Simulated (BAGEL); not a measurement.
# B3LYP/6-31G(d) (density fitting with qzvpp-jkfit, spherical functions) run of C3H6O (acetone)

What is the energy change on altering one bond length of C3H6O (acetone) at B3LYP/6-31G* (density fitting with qzvpp-jkfit, spherical functions)? 

Program for the calculation: BAGEL 1.2.2.

3 further runs of the same task are left out: 3 set aside as unsound or not needed. Runs told in other sessions of the task aren't counted.

**Experimental background.**

NIST CCCBDB quotes, for the gas: dipole moment 2.88 D.

The runs below are set against these values where they give the same quantity.

### Step 1. The molecule

The species is C3H6O (10 atoms), meant as a singlet with charge 0. SMILES: `CC(C)=O`. The coordinates come from a PBE0-D4/def2-TZVP relaxation.

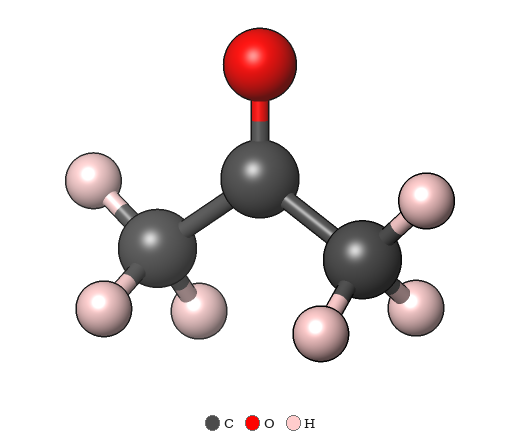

Viewed from a chosen angle; carbon dark grey, oxygen red, hydrogen pink.

### Step 2. The energy at B3LYP/6-31G(d) (density fitting with qzvpp-jkfit, spherical functions)

File calc.json:

```json
{ "bagel": [

{
  "title": "molecule",
  "basis": "6-31gs.json",
  "df_basis": "qzvpp-jkfit",
  "angstrom": true,
  "geometry": [
    { "atom": "C", "xyz": [   -0.763500,    0.843700,   -0.605500 ] },
    { "atom": "C", "xyz": [    0.498000,    0.046700,   -0.400600 ] },
    { "atom": "C", "xyz": [    0.525100,   -0.866200,    0.797100 ] },
    { "atom": "O", "xyz": [    1.435000,    0.134800,   -1.154100 ] },
    { "atom": "H", "xyz": [   -1.637300,    0.186500,   -0.611300 ] },
    { "atom": "H", "xyz": [   -0.898500,    1.540800,    0.227000 ] },
    { "atom": "H", "xyz": [   -0.707800,    1.399400,   -1.539600 ] },
    { "atom": "H", "xyz": [   -0.233900,   -1.646100,    0.683600 ] },
    { "atom": "H", "xyz": [    1.506700,   -1.325600,    0.895800 ] },
    { "atom": "H", "xyz": [    0.276100,   -0.314000,    1.707400 ] }
  ]
},
{
  "title": "ks",
  "xc_func": "b3lyp"
},
{
  "title": "print",
  "file": "orbitals.molden",
  "orbitals": true
}

]}
```

The basis set 6-31G* is read from a file made from the Basis Set Exchange's data (not shown).

Run with:

```sh
$ BAGEL_NUM_THREADS=1 BAGEL calc.json > calc.out
```

Log:

```text
* using 1 threads per process

  ===============================================================
  ===============================================================

  *** Geometry ***

  { "atom" : "C", "xyz" : [     -1.442806,      1.594362,     -1.144229 ] },
  { "atom" : "C", "xyz" : [      0.941084,      0.088250,     -0.757024 ] },
  { "atom" : "C", "xyz" : [      0.992295,     -1.636881,      1.506301 ] },
  { "atom" : "O", "xyz" : [      2.711757,      0.254735,     -2.180933 ] },
  { "atom" : "H", "xyz" : [     -3.094049,      0.352434,     -1.155190 ] },
  { "atom" : "H", "xyz" : [     -1.697919,      2.911690,      0.428968 ] },
  { "atom" : "H", "xyz" : [     -1.337548,      2.644483,     -2.909422 ] },
  { "atom" : "H", "xyz" : [     -0.442007,     -3.110678,      1.291817 ] },
  { "atom" : "H", "xyz" : [      2.847250,     -2.505021,      1.692817 ] },
  { "atom" : "H", "xyz" : [      0.521753,     -0.593374,      3.226518 ] },

  Number of auxiliary basis functions:      410

  Since a DF basis is specified, we compute 2- and 3-index integrals:
    o Being stored without compression. Storage requirement is 0.015 GB

  Number of basis functions:       68
  Number of electrons      :       32

    * METHOD: MOLECULE                             0.17

  *** Kohn-Sham DFT ***

    * Removing 19009 points whose weight is below 1.00e-10
    * Grid points: 130051

  === Nuclear Repulsion ===
   119.9187136034

       - DIIS with orbital gradients will be used.

  === KS iteration (b3lyp / 6-31gs.json) ===
      0       -160.46916719          0.17088655           0.33
      1       -157.71388284          0.12940825           0.32
      2       -126.72506876          0.20600809           0.34
      3       -180.13936154          0.19311100           0.32
      4       -181.71679513          0.18335072           0.33
      5       -181.83275156          0.18233369           0.32
      6       -181.42655145          0.18077084           0.32
      7       -160.48784913          0.16335135           0.34
      8       -185.90228905          0.14460018           0.32
      9       -186.15224448          0.14908575           0.33
[... 15 lines of this table left out ...]
     25       -193.15164867          0.00000006           0.33
     26       -193.15164867          0.00000004           0.32
     27       -193.15164867          0.00000002           0.32
     28       -193.15164867          0.00000000           0.32
    * SCF iteration converged.

    * Permanent dipole moment:
           (    0.852120,     0.079933,    -0.685404) a.u.

    * METHOD: KS                                  10.10

    * METHOD: PRINT                                0.01

  ===============================================================
```

Wall time 11 s (1 thread of Arm Neoverse V1, shared host); peak memory 0.4 GiB.

### Step 3. The distorted shape at the same level

File calc.json:

```json
{ "bagel": [

{
  "title": "molecule",
  "basis": "6-31gs.json",
  "df_basis": "qzvpp-jkfit",
  "angstrom": true,
  "geometry": [
    { "atom": "C", "xyz": [   -1.141923,    1.082783,   -0.666966 ] },
    { "atom": "C", "xyz": [    0.498000,    0.046700,   -0.400600 ] },
    { "atom": "C", "xyz": [    0.525100,   -0.866200,    0.797100 ] },
    { "atom": "O", "xyz": [    1.435000,    0.134800,   -1.154100 ] },
    { "atom": "H", "xyz": [   -2.015723,    0.425583,   -0.672766 ] },
    { "atom": "H", "xyz": [   -1.276923,    1.779883,    0.165534 ] },
    { "atom": "H", "xyz": [   -1.086223,    1.638483,   -1.601066 ] },
    { "atom": "H", "xyz": [   -0.233900,   -1.646100,    0.683600 ] },
    { "atom": "H", "xyz": [    1.506700,   -1.325600,    0.895800 ] },
    { "atom": "H", "xyz": [    0.276100,   -0.314000,    1.707400 ] }
  ]
},
{ "title": "ks", "xc_func": "b3lyp" },
{ "title": "print", "file": "orbitals.molden", "orbitals": true }

]}
```

The basis set 6-31G* is read from a file made from the Basis Set Exchange's data (not shown).

Run with:

```sh
$ BAGEL_NUM_THREADS=1 BAGEL calc.json > calc.out
```

Log:

```text
* using 1 threads per process

  ===============================================================
  ===============================================================

  *** Geometry ***

  { "atom" : "C", "xyz" : [     -2.157922,      2.046163,     -1.260383 ] },
  { "atom" : "C", "xyz" : [      0.941084,      0.088250,     -0.757024 ] },
  { "atom" : "C", "xyz" : [      0.992295,     -1.636881,      1.506301 ] },
  { "atom" : "O", "xyz" : [      2.711757,      0.254735,     -2.180933 ] },
  { "atom" : "H", "xyz" : [     -3.809164,      0.804235,     -1.271343 ] },
  { "atom" : "H", "xyz" : [     -2.413035,      3.363491,      0.312814 ] },
  { "atom" : "H", "xyz" : [     -2.052664,      3.096284,     -3.025576 ] },
  { "atom" : "H", "xyz" : [     -0.442007,     -3.110678,      1.291817 ] },
  { "atom" : "H", "xyz" : [      2.847250,     -2.505021,      1.692817 ] },
  { "atom" : "H", "xyz" : [      0.521753,     -0.593374,      3.226518 ] },

  Number of auxiliary basis functions:      410

  Since a DF basis is specified, we compute 2- and 3-index integrals:
    o Being stored without compression. Storage requirement is 0.015 GB

  Number of basis functions:       68
  Number of electrons      :       32

    * METHOD: MOLECULE                             0.16

  *** Kohn-Sham DFT ***

    * Removing 18001 points whose weight is below 1.00e-10
    * Grid points: 131059

  === Nuclear Repulsion ===
   112.3157520505

       - DIIS with orbital gradients will be used.

  === KS iteration (b3lyp / 6-31gs.json) ===
      0       -158.45854932          0.16409204           0.33
      1       -133.50723699          0.15780348           0.32
      2       -153.50024852          0.19831276           0.32
      3       -174.11683193          0.12196878           0.32
      4       -187.89415521          0.10354128           0.33
      5       -192.83353660          0.02686749           0.32
      6       -192.46514407          0.04365206           0.33
      7       -193.05694266          0.01092478           0.33
      8       -193.09227206          0.00731558           0.33
      9       -193.10806591          0.00120029           0.32
     10       -193.10867342          0.00024887           0.32
     11       -193.10869266          0.00013146           0.34
     12       -193.10869866          0.00002758           0.33
     13       -193.10869887          0.00001322           0.34
     14       -193.10869892          0.00000342           0.33
     15       -193.10869893          0.00000142           0.33
     16       -193.10869893          0.00000053           0.34
     17       -193.10869893          0.00000014           0.33
     18       -193.10869893          0.00000002           0.33
     19       -193.10869893          0.00000000           0.34
    * SCF iteration converged.

    * Permanent dipole moment:
           (    0.622828,     0.238165,    -0.732508) a.u.

    * METHOD: KS                                   7.28

    * METHOD: PRINT                                0.01

  ===============================================================
```

Wall time 7.8 s (1 thread of Arm Neoverse V1, shared host); peak memory 0.4 GiB.

### Step 4. Summary of results

At B3LYP/6-31G* (density fitting with qzvpp-jkfit, spherical functions):

| quantity | value |
| --- | --- |
| first shape: total energy | -193.15165 Eh |
| first shape: dipole moment | 2.79 D |
| first shape: HOMO energy | -6.61 eV |
| first shape: LUMO energy | -0.20 eV |
| first shape: HOMO–LUMO gap | 6.41 eV |
| distorted shape: total energy | -193.10870 Eh |
| distorted shape: dipole moment | 2.52 D |
| distorted shape: HOMO energy | -6.54 eV |
| distorted shape: LUMO energy | -0.40 eV |
| distorted shape: HOMO–LUMO gap | 6.14 eV |
| energy change with the C1–C2 bond stretched from 1.506 to 1.958 Å | 1.169 eV |

With the C1–C2 bond stretched from 1.506 to 1.958 Å the energy rises by 1.17 eV (113 kJ/mol). The first shape isn't relaxed at this level, so the change isn't measured from a minimum. The measured dipole moment is 2.88 D (NIST CCCBDB); the computed value is 0.09 D (3 %) too low.
